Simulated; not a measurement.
**Moving the knobs of a GW run on Ga2O3 (R-3c)**

A base run on Ga2O3 (R-3c), then changed inputs.

Method: G0W0 on PBE, plane waves, PAW.

### Step 1. The structure

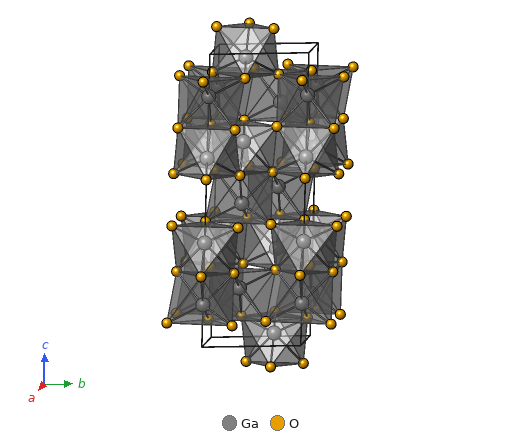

The starting structure, seen slightly off an axis (gallium grey, oxygen orange). This picture shows the conventional cell, with its axes. Some periodic images of atoms are drawn too.

The cell and positions are those that the Materials Project relaxed with its own functionals (PBE, PBE+U or r2SCAN), kept fixed. This is not the form that Ga2O3 usually takes at ambient conditions. The default PAW set here is soft_2. Its files were made with PBE.

### Step 2. The base run: 4×4×4 mesh, 207 empty bands, screening to 96 eV

G0W0 replaces the xc potential by the self-energy, built once from these orbitals. Only a window of levels is corrected, while the sums run over the empty bands that the input names.

Input file input.yaml:

```yaml
crystal:
  lattice:
    - [2.4986991939, 1.4426246522, 4.4835497685]
    - [-2.4986991939, 1.4426246522, 4.4835497685]
    - [0.0, -2.8852493044, 4.4835497685]
  atoms:
    - { symbol: Ga, position: [0.85558558, 0.85558558, 0.85558558] }
    - { symbol: Ga, position: [0.64441442, 0.64441442, 0.64441442] }
    - { symbol: Ga, position: [0.14441442, 0.14441442, 0.14441442] }
    - { symbol: Ga, position: [0.35558558, 0.35558558, 0.35558558] }
    - { symbol: O, position: [0.75, 0.44683282, 0.05316718] }
    - { symbol: O, position: [0.44683282, 0.05316718, 0.75] }
    - { symbol: O, position: [0.05316718, 0.75, 0.44683282] }
    - { symbol: O, position: [0.25, 0.55316718, 0.94683282] }
    - { symbol: O, position: [0.94683282, 0.25, 0.55316718] }
    - { symbol: O, position: [0.55316718, 0.94683282, 0.25] }
kpoints:
  mp_grid: { grid: [4, 4, 4] }
hamiltonian:
  xc: pbe
scf:
  occupations: { method: fixed }
gw:
  n_empty_bands: 207
  ecut_chi: 96
  qp_bands: [v3, c3]
  qp_kpoints: band_edges
  screening: { model: contour_deformation }
```

The run is started by

```sh
dft run input.yaml --threads 3 --pin off --max-ram 92160MiB --backend cuda --events-out ev --progress --plain --runs-dir out --devices 1 --max-vram 13GiB  # rebuilt from the run's record
```

Numbers of over 12 decimals in the logs are rounded to 6 here.

The program printed:

```text
GPUs: using 1 of 1 available (devices: 1).
Engine: dft, x86_64-unknown-linux-gnu
Pseudopotentials: kind: paw
Pseudopotential: Ga, paw, valence charge 13, recommended cutoff 420 eV (normal), Ga.paw
Pseudopotential: O, paw, valence charge 6, recommended cutoff 420 eV (normal), O.paw
Functional definition: PBE
  parameter kappa = 0.804
  parameter beta = 0.066725
  exchange = pbe_x(kappa = kappa, mu = beta*pi^2/3)
  correlation = pbe_c(beta = beta)
device memory: the entry about to start is reckoned to put 2.3 GiB on a device that reports 52.8 GiB free (of which the cap on the GPU budget leaves the run 13.0 GiB)
GPU FFT provider: cuFFT
GPU libraries: cuBLAS 13.8.2, cuFFT 12.4.0, cuSOLVER 12.3.4
Crystal: 10 atoms, lattice volume = 96.971 Å³
Basis set: ecut = 420 eV, 1899 PW (Γ)
Bands: 54, of which v1, the nominal top of the filled ones, is band 44 counted from 1 (43 counted from 0)
Symmetry: 12 space group operations
Space group: R-3c (ITA 167), of the structure as read, at distance tolerance 4.6e-5 Å
k-points: 13 of 64
Non-local potential: Ga, projectors of the file, l = 0: 2, l = 1: 2, l = 2: 3, l = 3: 1
Non-local potential: O, projectors of the file, l = 0: 2, l = 1: 2, l = 2: 1
PAW form: soft (Blöchl's): semilocal exchange-correlation on the pseudo side does not see the compensation charge
PAW one-centre angular grid: Ga, 590 points (default); XC on 64 Gauss nodes
PAW one-centre angular grid: O, 110 points (default); XC on 64 Gauss nodes
Initial density: superposition of atomic densities (neutral atoms: chi_scale 0, normalization atom), corrected by the library's trained network
Initial wavefunctions: pseudopotential atomic-orbital guess
GPU buffer pool allocated for 46656 grid points (all kernels)
GPU transforms: local potential and band sums: pruned to the plane-wave sphere, on 36×36×36
Functional: x = pbe(κ = 0.804, μ = 0.219515), c = pbe(β = 0.066725)
SCF iter   1: F=—  HF=-18539.724869 eV  |F-HF|=—  |Δ(HF+E_count)|=         —  Δρ=1.02e-3  dr2=2.21e-4  ethr=1.77e-3  ⟨swp⟩=4.9  Hψ=2185  notcnv=0  defer=103
preconditioner: auto → Resta (q_TF=auto, 2.685 Å⁻¹)  ε∞=4.8  [insulator: Δε(μ)=2.824 eV  Ē_g=18.161 eV  n_scr=26 (ndim 8)  ℏωp=35.4 eV  f_vac=0.015  ε∞_Penn≈4.8]
SCF iter   2: F=—  HF=-18539.725142 eV  |F-HF|=—  |Δ(HF+E_count)|=   2.73e-4  Δρ=5.68e-4  dr2=6.67e-5  ethr=2.51e-7  ⟨swp⟩=2.8  Hψ=1611  notcnv=0  defer=104
SCF iter   3: F=—  HF=-18539.725505 eV  |F-HF|=—  |Δ(HF+E_count)|=   3.64e-4  Δρ=2.57e-4  dr2=1.87e-5  ethr=7.58e-8  ⟨swp⟩=2.0  Hψ=1120  notcnv=0  defer=83
SCF iter   4: F=—  HF=-18539.725585 eV  |F-HF|=—  |Δ(HF+E_count)|=   7.97e-5  Δρ=3.61e-5  dr2=1.07e-6  ethr=2.12e-8  ⟨swp⟩=2.0  Hψ=1220  notcnv=0  defer=102
[...]
NSCF: frozen V_eff on 1 k-points
SCF converged after 6 iterations
Free energy (F): -18539.725587 eV
Harris-Foulkes:  -18539.725587 eV  (|F-HF|=1.34e-8)
Internal energy: -18539.725587 eV  (E = F + TS)
E sigma→0 (E₀):  -18539.725587 eV
Fermi energy:    9.108500 eV
--- Per-component energies (eV) ---
  E_band       = 7.470285
  E_kinetic    = 1524.242107
  E_local      = -8530.725543  (includes V_loc(G=0)·N_el)
  E_nonlocal   = 2024.137052
  E_hartree    = 3856.543503
  E_xc         = -713.426809
  E_vxc        = -791.904737  (∫ρ·V_xc dr)
  E_paw        = -8946.901422  (= ΣΔE_a)
  E_vpaw       = -1931.386655  (= ΣTr[D̂ρ^β])
  E_aug_tail   = 0.014649  (compensation charges beyond the density's cutoff)
  E_ewald      = -7753.609124
  E_smearing   = -0.000000  (= −TS)
  E_closure    = -0.000000  (closes the sum)
  Σ components = -18539.725587   (vs F -18539.725587, Δ=0.00e0)
--- Band table (eV; the first three rows and the last of 13) ---
  k-point 0: bands = [... 40 lower, 8.8345, 8.8345, 8.8974, 8.8974, 11.9367, 15.8182, 15.9706, 18.0316, ... 6 higher]
  k-point 1: bands = [... 40 lower, 8.5390, 8.5970, 8.9579, 9.1085, 13.5114, 15.6469, 16.4592, 17.3125, ... 6 higher]
  k-point 2: bands = [... 40 lower, 8.1715, 8.1715, 8.9972, 8.9972, 15.5381, 15.5381, 15.8705, 15.8705, ... 6 higher]
  k-point 12: bands = [... 40 lower, 8.8499, 8.8499, 8.8499, 8.8499, 14.9936, 14.9936, 17.0054, 17.0054, ... 6 higher]
--- G₀W₀: contour deformation, 6 samples at zero and on the imaginary axis and 2 off it, 64 q-points, 207 empty bands' worth ---
  eigenvalues of the whole cell's RPA ε∞ on this k-mesh (on a slab, of 1 + 4πα/V) = 4.2010, 4.3344, 4.3344; static W/v taken at q = 0 is 0.233007
  bands read: the sum over 251 bands ends inside a degenerate multiplet in 4 slots, whose members it reads at an even weight; the widest, k=12: bands 251 to 254 (counted from 1) at 1/4 each
  gw.qp_kpoints: band_edges: 13 of 13 stored k-points solved, in 1 pass; an edge of the gap read off the rows below is read off those points alone
    ik  band        ε_KS         Σx   Σc(E_QP)       V_xc       Z   E_QP_lin       E_QP  E_QP is
     0    42      8.8345   -28.1429     4.8086   -22.6203  0.7747     8.1148     8.1206  root
     0    43      8.8974   -27.0408     4.7974   -21.6108  0.7719     8.2603     8.2649  root
     0    44      8.8974   -27.0408     4.7974   -21.6108  0.7719     8.2603     8.2649  root
     0    45     11.9367   -13.4239    -3.5326   -17.9528  0.8326    12.9391    12.9330  root
     0    46     15.8182   -13.0208    -4.2642   -18.8227  0.8140    17.3789    17.3558  root
     0    47     15.9706    -9.8982    -4.3922   -15.4035  0.8273    17.0950    17.0837  root
     1    42      8.5970   -26.6823     4.7227   -21.3077  0.7722     7.9400     7.9450  root
     1    43      8.9579   -27.2555     4.8626   -21.7332  0.7715     8.2931     8.2982  root
[...]
12    44      8.8499   -27.6093     4.8156   -22.1203  0.7730     8.1713     8.1765  root
    12    45     14.9936   -13.6976    -3.9265   -18.9515  0.8140    16.3368    16.3209  root
    12    46     14.9936   -13.6976    -3.9265   -18.9515  0.8140    16.3368    16.3209  root
    12    47     17.0054   -11.5408    -4.6854   -17.6870  0.8151    18.4898    18.4662  root
```

It took 26 s on 1 × NVIDIA H100 80GB HBM3 (shared by 6 runs) with 3 threads of AMD EPYC 7R13 (Zen 3), shared host; peak memory 1.3 GiB.

In the SCF lines HF is the Harris–Foulkes energy and dr2 the Hartree energy of the density residual, in eV; the loop may stop once dr2 is under the threshold and the program's other checks hold. Hψ counts applications of the Hamiltonian.

This step gave:

* bands summed: 251
* RPA ε∞ on this mesh (eigenvalues): 4.201, 4.334, 4.334
* plane waves in the screening matrix: 193
* q-points in the mesh: 64
* G0W0 gap on the mesh: 4.476 eV
* k of the valence top: 0, 0, 0.25
* k of the conduction bottom: 0, 0, 0
* starting gap on the mesh: 2.828 eV
* Z at the valence top: 0.7722
* Z at the conduction bottom: 0.8326
* least direct G0W0 gap on the computed points: 4.668 eV

The gap on the mesh goes from 2.83 eV to 4.48 eV, a correction of +1.65 eV. Between the two edge states, bare exchange in place of the xc potential would open the gap by 10.06 eV, and correlation takes back 8.41 eV.

### Step 3. Variant: larger pair-density box

input.yaml: that of step 2 with these lines changed.

```diff
@@ -23,4 +23,4 @@
 gw:
-  n_empty_bands: 207
-  ecut_chi: 96
+  n_empty_bands: 220
+  ecut_chi: 100
   qp_bands: [v3, c3]
@@ -28 +28,2 @@
   screening: { model: contour_deformation }
+  ecutfock_ratio: 2
```

The program printed:

```text
GPUs: using 1 of 1 available (devices: 1).
[...]
GPU FFT provider: cuFFT
GPU libraries: cuBLAS 13.8.2, cuFFT 12.4.0, cuSOLVER 12.3.4
Crystal: 10 atoms, lattice volume = 96.971 Å³
Basis set: ecut = 420 eV, 1899 PW (Γ)
Bands: 54, of which v1, the nominal top of the filled ones, is band 44 counted from 1 (43 counted from 0)
Symmetry: 12 space group operations
[...]
k-points: 13 of 64
[...]
GPU buffer pool allocated for 46656 grid points (all kernels)
[...]
SCF iter   1: F=—  HF=-18539.724869 eV  |F-HF|=—  |Δ(HF+E_count)|=         —  Δρ=1.02e-3  dr2=2.21e-4  ethr=1.77e-3  ⟨swp⟩=4.9  Hψ=2185  notcnv=0  defer=103
[...]
SCF iter   6: F=-18539.725587 eV  HF=-18539.725587 eV  |F-HF|=1.34e-8  |Δ(HF+E_count)|=   2.74e-7  Δρ=6.10e-6  dr2=2.27e-8  ethr=1.14e-10  ⟨swp⟩=10.2  Hψ=2512  notcnv=0
SCF 1 converged in 6 iterations: F = -18539.725587 eV  dr2 = 2.27e-8
[...]
NSCF: frozen V_eff on 13 k-points
[...]
G₀W₀ screening: q 1/13
[... further progress lines ...]
[...]
SCF converged after 6 iterations
Free energy (F): -18539.725587 eV
[...]
Internal energy: -18539.725587 eV  (E = F + TS)
E sigma→0 (E₀):  -18539.725587 eV
Fermi energy:    9.108500 eV
[...]
--- Band table (eV; the first three rows and the last of 13) ---
  k-point 0: bands = [... 40 lower, 8.8345, 8.8345, 8.8974, 8.8974, 11.9367, 15.8182, 15.9706, 18.0316, ... 6 higher]
  k-point 1: bands = [... 40 lower, 8.5390, 8.5970, 8.9579, 9.1085, 13.5114, 15.6469, 16.4592, 17.3125, ... 6 higher]
  k-point 2: bands = [... 40 lower, 8.1715, 8.1715, 8.9972, 8.9972, 15.5381, 15.5381, 15.8705, 15.8705, ... 6 higher]
  k-point 12: bands = [... 40 lower, 8.8499, 8.8499, 8.8499, 8.8499, 14.9936, 14.9936, 17.0054, 17.0054, ... 6 higher]
[...]
0    42      8.8345   -28.1429     4.7919   -22.6203  0.7744     8.0978     8.1038  root
     0    43      8.8974   -27.0408     4.7768   -21.6108  0.7715     8.2394     8.2443  root
     0    44      8.8974   -27.0408     4.7768   -21.6108  0.7715     8.2394     8.2443  root
     0    45     11.9367   -13.4239    -3.5452   -17.9528  0.8322    12.9263    12.9204  root
     0    46     15.8182   -13.0208    -4.2938   -18.8227  0.8138    17.3483    17.3262  root
     0    47     15.9706    -9.8982    -4.4127   -15.4035  0.8271    17.0740    17.0632  root
     1    42      8.5970   -26.6823     4.7012   -21.3077  0.7718     7.9181     7.9235  root
     1    43      8.9579   -27.2555     4.8432   -21.7332  0.7712     8.2734     8.2788  root
[...]
12    44      8.8499   -27.6093     4.7968   -22.1203  0.7726     8.1521     8.1577  root
    12    45     14.9936   -13.6976    -3.9481   -18.9515  0.8137    16.3147    16.2994  root
    12    46     14.9936   -13.6976    -3.9481   -18.9515  0.8137    16.3147    16.2994  root
    12    47     17.0054   -11.5408    -4.7122   -17.6870  0.8149    18.4619    18.4393  root
```

Run time: 38 s. Hardware: 1 × NVIDIA H100 80GB HBM3 (shared by 6 runs) with 3 threads; peak memory 1.3 GiB.

The G0W0 gap on the mesh is 4.483 eV.

Against the base:

```
              setting  base  variant
          empty bands   207      220
screening cutoff (eV)    96      100
       ecutfock ratio     -        2
```

```
                                    quantity  variant   base
                    starting gap on the mesh    2.828  2.828
                        G0W0 gap on the mesh    4.483  4.476
least direct G0W0 gap on the computed points    4.676  4.668
                        Z at the valence top    0.772  0.772
                  Z at the conduction bottom    0.832  0.833
```

(Part 1 of 2 ends here.)

[Paths, hosts, dates, memory and timing lines, banners, echoed tables and standing remarks are left out of the program output.]

[Logs are printed without paths, hosts, clocks, repeated set-up lines and the standing remarks that a program may print on its own settings, such as how far it seeks lower states.]

[Runs of the session that timed out or met a known fault of the program may be left out.]

[Cells called generated may have been cut or substituted from an entry of the Crystallography Open Database or the Materials Project.]

[Hosts, paths, dates, database ids (printed as entryN), source tags and the programs' standing remarks are cut or masked in the printed files.]
